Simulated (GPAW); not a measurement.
# The Si K absorption edge of CaSi₂ beside the emission into the same level

CaSi₂ in the trigonal space group R3̄m, a = 3.838 Å and c = 15.836 Å. Nearest to the absorbing atom are three Si at 2.41 Å. GPAW gave the spectrum, with LDA and dipole transitions into the empty bands. The core level stays filled, so the final states are those of the ground state. Each line is drawn as a Gaussian of 0.9 eV full width that widens to 3.5 eV at 25 eV.

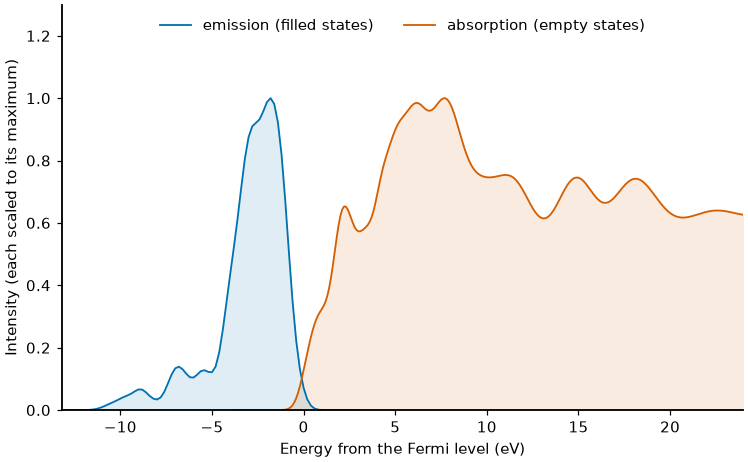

The emission is strongest 1.8 eV below the Fermi level, the absorption 7.7 eV above it. There is no gap on the mesh used, so the filled and empty parts meet. Both parts show the p character at the Si atom: emission that of the filled bands, absorption that of the empty ones. Such bands belong to the neighbours as well. The missing core hole would change the absorption, in the first few eV most of all. The cell is a computed one, so distances may differ a little from measured ones.

Wall times of the underlying runs (GPAW, LDA, CaSi2, 3 atoms, cutoff 430 eV), all on 4 MPI ranks of Arm Neoverse V2, shared host:

| run | k-mesh | spectrum's k-mesh | empty bands | wall time |
| --- | --- | --- | --- | --- |
| SCF | 8×8×8 | – | – | 20 s |
| core-level spectrum | 10×10×10 | 8×8×8 | 43 | 88 s |
